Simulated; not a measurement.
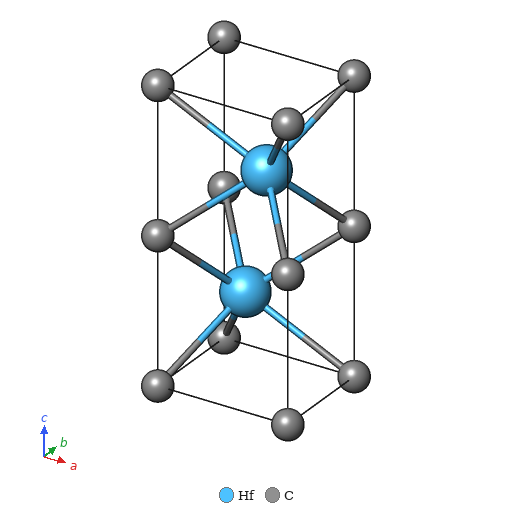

System: HfC, space group P6_3/mmc (No. 194). The picture shows the conventional cell.

The given structure:
```xyz
4
Lattice="3.3429 0.0000 0.0000 -1.6714 2.8950 0.0000 0.0000 0.0000 5.2027" Properties=species:S:1:pos:R:3 pbc="T T T"
Hf    0.0000    1.9300    1.3007
Hf    1.6714    0.9650    3.9020
C     0.0000    0.0000    2.6014
C     0.0000    0.0000    0.0000
```

Computed with an electronic-structure code: all-electron LAPW DFT, no spin polarisation; energies at scaled volumes of the given cell, shape and fractions fixed, counted from the fit's minimum, third-order Birch-Murnaghan fit. Level: LDA.

- k mesh: 9×9×5
- occupations: Fermi–Dirac
- smearing width: 0.05 eV
- potentials: all electron LAPW, scalar relativistic
- program settings: basis error eV/atom 0.002

Predict the energy and pressure against volume. The volume takes the values 11.83, 12.08, 12.34, 12.59, 12.84, 13.09, 13.34 Å³/atom.

A third-order Birch–Murnaghan fit gives V0 = 11.93 Å³/atom, B0 = 261 GPa and B′ = 4.1. The energy rises from 1 meV/atom at volume 11.83 Å³/atom to 112 meV/atom at 13.34 Å³/atom. The pressure falls from 2.20 GPa at volume 11.83 Å³/atom to −23.21 GPa at 13.34 Å³/atom, and changes sign near 11.93 Å³/atom.

| volume (Å³/atom) | energy (meV/atom) | pressure (GPa) |
| --- | --- | --- |
| 11.83 | 1 | 2.20 |
| 12.08 | 2 | −3.24 |
| 12.34 | 11 | −8.12 |
| 12.59 | 27 | −12.52 |
| 12.84 | 50 | −16.47 |
| 13.09 | 78 | −20.02 |
| 13.34 | 112 | −23.21 |

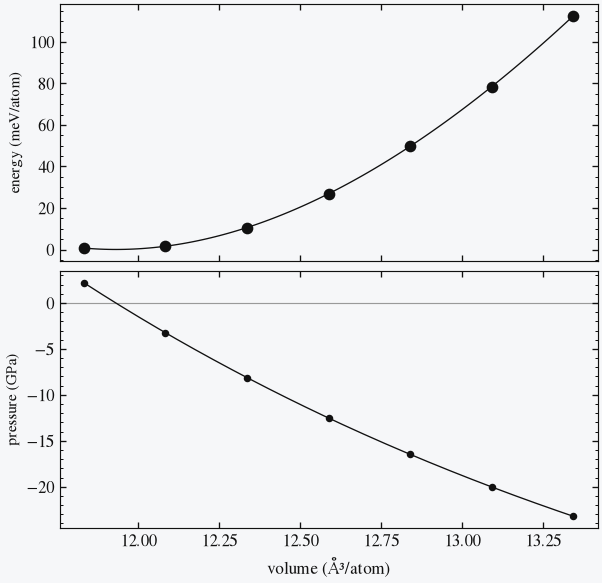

Note: shape and atomic fractions are frozen while scaling, which makes layered, chain and framework solids too stiff.

Time and hardware: the LDA equation of state behind this (4 atoms in its input) took 91 s on 2 threads of AMD EPYC 7R13 (Zen 3). The host was shared, so the time is rough. The program was a development build.
